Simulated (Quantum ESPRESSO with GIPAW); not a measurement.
# Which form of SiO2? 29Si NMR of its polymorphs

All values are calculated: GIPAW with PBEsol, plane-wave PAW files from pslibrary 1.0.0 recipes, without spin-orbit coupling (Quantum ESPRESSO with GIPAW, a patched development version). To turn shieldings into shifts, lines fitted to measured solids are used. 29Si: δ = (321.8 − σ) / 0.962, zero at TMS, fitted to 5 measured values, from Li2Si2O5, LiAlSi2O6 and SiO2, with a scatter of 0.81 ppm r.m.s., on σ without the shape term. Kinds of site that fitted badly were split off after the misses were seen, so the scatter is that of the points kept. Spans are on the shift scale, from tensors without the shape term.

Some cells are computed entries of the Materials Project and may be hypothetical forms.

4 structures of SiO2 from crystal databases, some of which may be hypothetical or stable only far from ambient conditions:

| form | space group | atoms in the primitive cell | its edges (Å) | geometry | Si sites |
| --- | --- | --- | --- | --- | --- |
| A | P-4c2 | 24 | 6.60, 6.60, 8.14 | atoms relaxed | SiO4, Q4 (8 atoms) |
| B | P-4m2 | 15 | 6.91, 6.91, 6.42 | atoms relaxed | SiO4, Q4 (1 atom); SiO4, Q4 (4 atoms) |
| C | I4_1/amd | 24 | 8.57, 8.57, 8.57 | atoms relaxed | SiO4, Q4 (8 atoms) |
| D | P3_221 | 9 | 4.92, 4.92, 5.41 | atoms relaxed | SiO4, Q4 (3 atoms) |

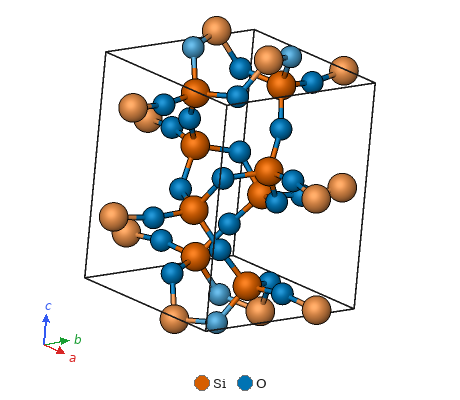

Form A (silicon orange, oxygen blue). Some periodic images of atoms are drawn too.

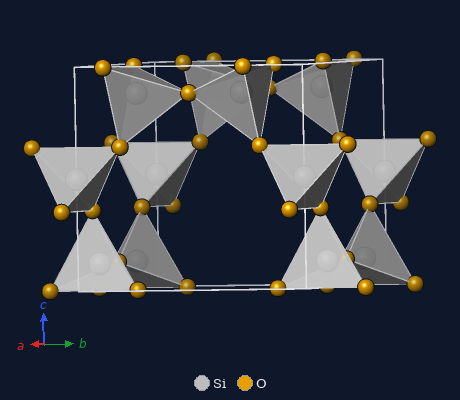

Form B (silicon light grey, oxygen orange). Some periodic images of atoms are drawn too.

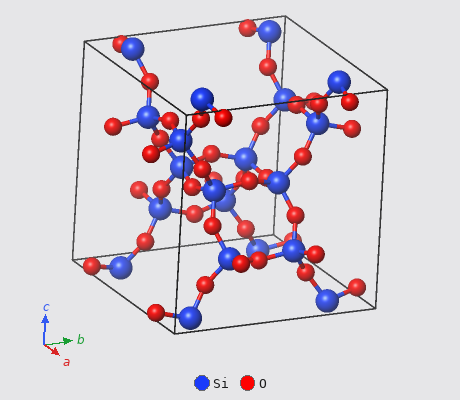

Form C (silicon blue, oxygen red). Some periodic images of atoms are drawn too.

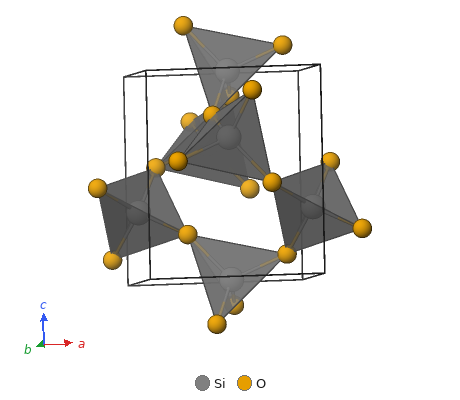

Form D (silicon grey, oxygen orange). Some periodic images of atoms are drawn too.

One of them gives these 29Si lines:

| δ_iso (ppm) | relative area | span (ppm) |
| --- | --- | --- |
| -107.7 | 1 | 7.6 |

Simulated spectrum, 29Si MAS at 8 kHz, 9.4 T (79.6 MHz), lines broadened by 0.8 ppm; rigid lattice, with dipolar and J couplings left out: a single narrow line at -107.7 ppm.

Q: Which of the structures gives this set of lines?

Form D (P3_221). The calculated lines of all forms:

| form | δ_iso (ppm) | relative area | span (ppm) |
| --- | --- | --- | --- |
| A | -113.0 | 1 | 34.3 |
| B | -114.5 | 1 | 10.1 |
| B | -116.8 | 4 | 27.2 |
| C | -117.5 | 1 | 20.7 |
| D | -107.7 | 1 | 7.6 |

What tells it apart: from A, the position, 5.3 ppm apart in the mean, several times the scatter of the reference line; from B, the position, 8.7 ppm apart in the mean, several times the scatter of the reference line; from C, the position, 9.9 ppm apart in the mean, several times the scatter of the reference line.

Wall times in the study that this comes from, which may hold more runs than are used here (PBEsol, SiO2, cutoff 55 Ry), on shared hosts:

| program | run | atoms | k-mesh | hardware | wall time |
| --- | --- | --- | --- | --- | --- |
| Quantum ESPRESSO's pw.x | SCF | 9 | 5×5×4 | 4 MPI ranks of Arm Neoverse V2 | 82 s |
| Quantum ESPRESSO's gipaw.x | NMR shieldings | 9 | 5×5×4 | 4 MPI ranks of Arm Neoverse V2 | 5.8 min |
| Quantum ESPRESSO's pw.x | SCF | 24 | 2×2×2 | 4 MPI ranks of Arm Neoverse V2 | 6.1 min |
| Quantum ESPRESSO's gipaw.x | NMR shieldings | 24 | 2×2×2 | 4 MPI ranks of Arm Neoverse V2 | 24 min |
| Quantum ESPRESSO's pw.x | SCF | 15 | 2×2×2 | 4 MPI ranks of Arm Neoverse V1 | 67 s |
| Quantum ESPRESSO's gipaw.x | NMR shieldings | 15 | 2×2×2 | 4 MPI ranks of Arm Neoverse V1 | 2 min |
| Quantum ESPRESSO's pw.x | SCF | 24 | 2×2×2 | 4 MPI ranks of Arm Neoverse V1 | 2.6 min |
| Quantum ESPRESSO's gipaw.x | NMR shieldings | 24 | 2×2×2 | 4 MPI ranks of Arm Neoverse V1 | 5.3 min |

Each time is that of one step. Some steps read the files of earlier runs, which need not all be listed here.

[Hosts, paths, dates, database ids (printed as entryN), source tags and the programs' standing remarks are cut or masked in the printed files.]

[This study's Quantum ESPRESSO runs used a patched development version (8.0dev).]
